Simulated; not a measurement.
# Charge state 0 of Si_Zr in ZrO2 (P2_1/c), part 2 of 2

Wanted: the geometry of Si_Zr at charge 0 in ZrO2 (P2_1/c), and the states that it brings. We take a cell of 96 host atoms with 1 Zr taken out and 1 Si put in.

Plane-wave PAW DFT, r2SCAN; relaxation and single points of a defect supercell.

So far: The structure; Relaxation, r2SCAN.

## 3. Single point

Level of this step: plane-wave PAW DFT, r2SCAN; single point of a neutral defect supercell on the structure relaxed with r2SCAN; PAW set soft_1.

The relaxed structure is kept and the sampling changed to a 2×2×2 shifted mesh. This run also reports how far each state near the gap is spread.

The sampling is now a 2×2×2 shifted mesh.

File q0.point/input.yaml:

```yaml
crystal:
  checkpoint: "../q0.relax.run"
  host: checkpoint
basis:
  ecutwfc: 500
  xc_grid: 2
hamiltonian:
  xc: r2scan
  pseudopotentials: { kind: paw, paw: { folder: soft_1 } }
kpoints:
  mp_grid: { grid: [2, 2, 2], shift: [0.5, 0.5, 0.5] }
scf:
  occupations: { method: fermi_dirac, width: 0.01 }
  max_iter: 100
output:
  forces: true
  eigenvalues: true
  charged_corrections:
    epsilon: [[5.41, 0.0, 0.17], [0.0, 5.46, 0.0], [0.17, 0.0, 5.06]]
    static_epsilon: [[24.57, 0.0, 1.56], [0.0, 22.75, 0.0], [1.56, 0.0, 17.9]]
    defect_position: [0.638072, 0.521056, 0.60488]
  eigenstates: { localisation: true }
  populations: true
  band_densities: [{ bands: [v1, v1] }, { bands: [c1, c1] }]
  write_density: true
  write_potential: true
  volumetric_format: npy
  elf: true
checkpoint:
  read: "../q0.relax.run"
  write: "../q0.point.run"
  compress: false
  write_wavefunctions: false
  write_every: 100000
```

Launch:

```
dft run input.yaml --threads 8 --pin off --max-ram 15073MiB --backend cpu --events-out ev --progress --plain --runs-dir out
```

Numbers of over 12 decimals in the logs are rounded to 6 here.

The log of the run:

```text
[...]
crystal.checkpoint: the structure is that of <dir>, a `relax` run, at its step 10: its result, under r2scan at a charge of 0 e; 96 atoms read, 0 with a starting moment; crystal.structure_sha256 for this input is
[...]
Crystal: 96 atoms, lattice volume = 1132.759 Å³
Basis set: ecut = 500 eV, 28759 PW (Γ), exchange–correlation on 160×160×160 points (8 copies of the dense FFT grid, shifted against one another)
Bands: 476, of which v1, the nominal top of the filled ones, is band 380 counted from 1 (379 counted from 0)
Symmetry: 1 space group operations
[...]
k-points: 4 of 8 (time reversal used)
[...]
SCF iter   4: F=-167263.683026 eV  HF=-167263.683026 eV  |F-HF|=8.44e-9  |Δ(HF+E_count)|=   2.00e-8  Δρ=1.71e-6  dr2=2.12e-8  dr2_τ=2.51e-9  ethr=1.32e-11  ⟨swp⟩=10.2  Hψ=12132  notcnv=0
SCF 1 converged in 4 iterations: F = -167263.683026 eV  dr2 = 2.12e-8
[...]
SCF converged after 4 iterations
Free energy (F): -167263.683026 eV
[...]
Internal energy: -167263.683026 eV  (E = F + TS)
E sigma→0 (E₀):  -167263.683026 eV
Fermi energy:    11.972437 eV
[...]
--- Forces (eV/Å), atoms counted from 1 ---
  atom   1  Zr    -0.00317219     0.00452279    -0.00609528
  atom   2  Zr    -0.00376479     0.00205486     0.00374456
  [... 21 atoms left out ...]
  atom  24  O      0.00424148     0.00065961     0.00226520
  [... 33 atoms left out ...]
  atom  58  O      0.00044565     0.00321655     0.00027180
  [... 3 atoms left out ...]
  atom  62  Zr     0.00159091     0.00017381    -0.00250402
  [... 5 atoms left out ...]
  atom  68  O      0.00048028     0.00068352    -0.00257969
  [... 6 atoms left out ...]
  atom  75  Zr     0.00201697    -0.00288235    -0.00435161
  [... 1 atom left out ...]
  atom  77  O     -0.00382167    -0.00078419     0.00166161
  [... 10 atoms left out ...]
  atom  88  Si    -0.00169322     0.00126109    -0.00007797
  [... 1 atom left out ...]
  atom  90  O      0.00593353    -0.00694062    -0.00096103
  atom  91  O     -0.00252468    -0.00463593     0.00285581
  [... 1 atom left out ...]
  atom  93  O      0.00375923    -0.00282697    -0.00122698
  [... 3 atoms left out ...]
  max |Σ_I F_I| component: 2.78e-3 eV/Å
--- Band table (eV) ---
[...]
[... further k-points left out ...]
--- Löwdin populations: 96 sites ---
  site symbol       q [e]
     0     Zr     10.4440
     1     Zr     10.4490
  [... 21 atoms left out ...]
    23      O      6.7417
  [... 33 atoms left out ...]
    57      O      6.7073
  [... 3 atoms left out ...]
    61     Zr     10.4349
  [... 5 atoms left out ...]
    67      O      6.7900
  [... 6 atoms left out ...]
    74     Zr     10.4290
  [... 1 atom left out ...]
    76      O      6.7151
  [... 10 atoms left out ...]
    87     Si      2.3869
  [... 1 atom left out ...]
    89      O      6.7826
    90      O      6.7787
  [... 1 atom left out ...]
    92      O      6.6814
  [... 3 atoms left out ...]
  spilling = 0.004350 (of n_electrons = 760.000000)
--- Band densities, each state counted as filled ---
  window                                       electrons  max residual (eV)  cut levels
  bands: [v1, v1]                               2.000000             3.2e-9           0
  bands: [c1, c1]                               2.000000             9.5e-5           0
```

It took 2.2 min on 8 threads of Arm Neoverse V2, shared host; peak memory 10 GiB; 17 min of CPU time.

Under r2SCAN at a 2×2×2 shifted mesh the largest force component on this structure is 0.01 eV/Å.

States next to the filling edge at the first k-point, on the run's own zero (eigenstates.tsv). The participation number counts the atoms that a state is spread over, of 96; bands count from 0.

```csv
spin,band,energy (eV),occupation,participation,largest share on,share
both,374,9.460,2.00,38.4,O95,0.08
both,375,9.492,2.00,51.2,O91,0.05
both,376,9.528,2.00,42.4,O18,0.05
both,377,9.688,2.00,25.4,O24,0.09
both,378,9.735,2.00,29.0,O93,0.08
both,379,9.832,2.00,11.9,O93,0.22
both,380,14.133,0.00,59.3,Zr74,0.03
both,381,14.211,0.00,51.9,Zr62,0.05
both,382,14.289,0.00,58.5,Zr3,0.03
both,383,14.401,0.00,46.0,Zr14,0.06
both,384,14.444,0.00,45.9,Zr38,0.07
```

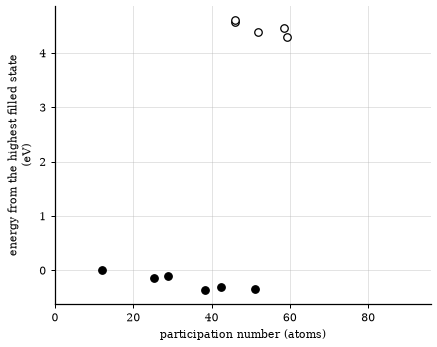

States next to the filling edge at the first k-point: energy against spread. Filled marks are occupied, open marks empty.

Under r2SCAN at the first k-point of a 2×2×2 shifted mesh, the highest filled state is spread over 12 of 96 atoms, and the lowest empty one, 4.30 eV above it, is spread over 59 of 96 atoms.

Löwdin populations of the atoms near the centre, and their excess over far atoms of the same element, which can also hold differences between inequivalent host sites (the log counts sites from 0):

```csv
atom,distance from the centre (Å),electrons,excess
Si88,0.26,2.387,-
O68,1.60,6.790,0.062
O91,1.75,6.779,0.051
O90,1.82,6.783,0.055
O24,1.94,6.742,0.014
O77,2.00,6.715,-0.013
O58,2.46,6.707,-0.020
O93,2.74,6.681,-0.046
```

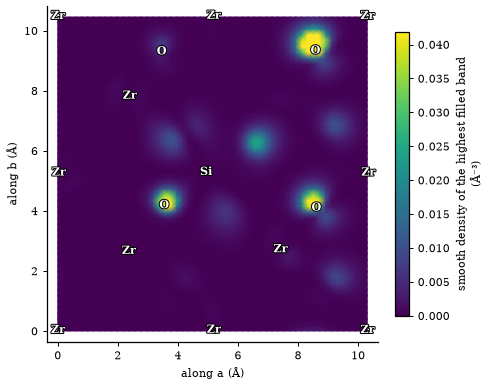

Smooth density of the highest filled band in the ab plane at fractional z = 0.605, through the centre, with atoms of Zr and O and Si within 0.45 Å of it.

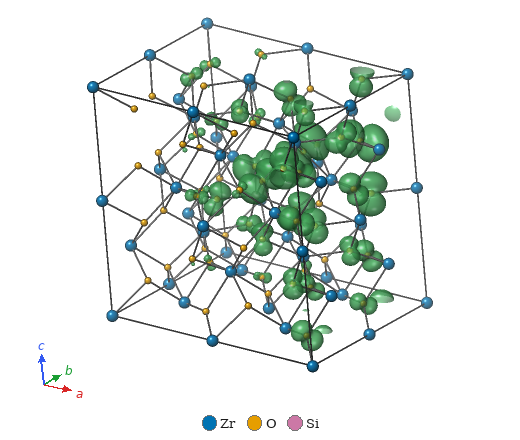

Surface of smooth density of the highest filled band = 0.0088 Å⁻³, which holds about 70 % of the integral of its size. Bonds to atoms that aren't drawn are left out.

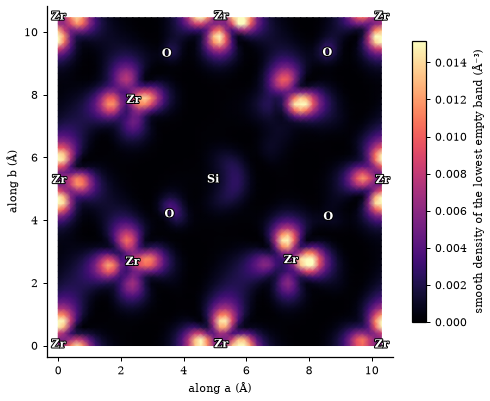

Smooth density of the lowest empty band in the ab plane at fractional z = 0.605, through the centre, with atoms of Zr and O and Si within 0.45 Å of it.

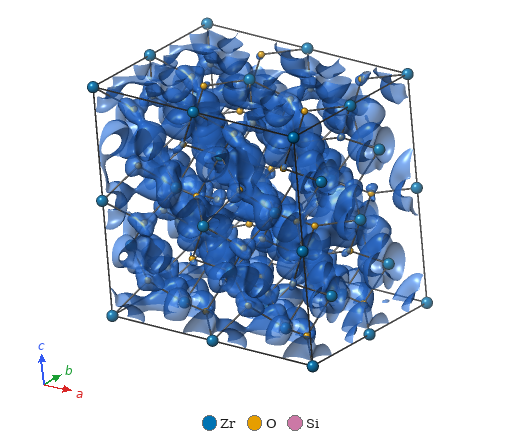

Surface of smooth density of the lowest empty band = 0.0022 Å⁻³, which holds about 70 % of the integral of its size. Bonds to atoms that aren't drawn are left out.

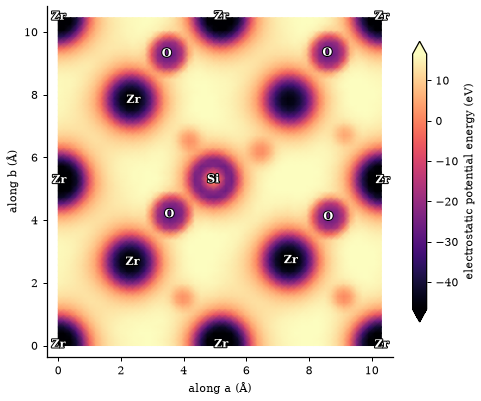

Electrostatic potential energy in the ab plane at fractional z = 0.605, through the centre, with atoms of Zr and O and Si within 0.45 Å of it. With pseudopotentials it is smooth inside the atoms' cores, unlike the true potential.

From the caveats of place-levels on the r2SCAN run of this state at a 2×2×2 shifted mesh, each cut to its opening words:

- charge 0: the far atoms show a dipole or second moment of the defect's charge, for which the correction takes or leaves out 0.094 eV: further moments aren't read, and [...]
- charge 0: its displacements don't fall off away from the defect: farther atoms stand 0.046 Å off the host's places

## 4. Summary of results

| Property | Result |
| --- | --- |
| charge | 0 |
| total moment | none, the run has no spin polarisation |
| energy gained in the first finished relaxation of this state as set up | 4.63 eV, from the randomly displaced start |
| largest displacement from the ideal sites | 0.59 Å |
| neighbours of Si88 | O 1.71, O 1.76, O 1.80, O 1.81, O 1.87, O 2.56 Å |
| move of Si88 off its site | 0.26 Å |
| highest filled state at the first k-point | spread over 12 of 96 atoms |
| lowest empty state at the first k-point | 4.30 eV above it, spread over 59 of 96 atoms |

In words: At charge 0 the cell relaxes by 4.63 eV from its start (a figure that depends in part on that start) in its first finished relaxation; after the last one (r2SCAN) atoms stand up to 0.59 Å from the ideal sites; at the first k-point the highest filled state is spread over 12 of 96 atoms and the lowest empty one lies 4.30 eV above it. place-levels (r2SCAN) holds charge 0 at 0 μB, and puts (+1/0) at 0.08 eV and (0/−1) at 3.95 eV above the valence top, with a gap of 4.16 eV. The energy fell by 4.627 eV from the randomly displaced start; against the sites as typed, O68 ends farthest off, by 0.59 Å, once the mean shift is taken out. Limits: r2SCAN makes the gap too small and tends to spread out bound carriers.

[Logs are printed without paths, hosts, clocks, repeated set-up lines and the standing remarks that a program may print on its own settings, such as how far it seeks lower states.]

[Hosts, paths, dates, database ids (printed as entryN), source tags and the programs' standing remarks are cut or masked in the printed files.]

[A defect's name tells the site on which it was built; relaxed atoms can leave that site.]

[For some hosts the program warned that the k-mesh of the response run may be too coarse for force constants and the static dielectric constant; such warnings are not shown here.]
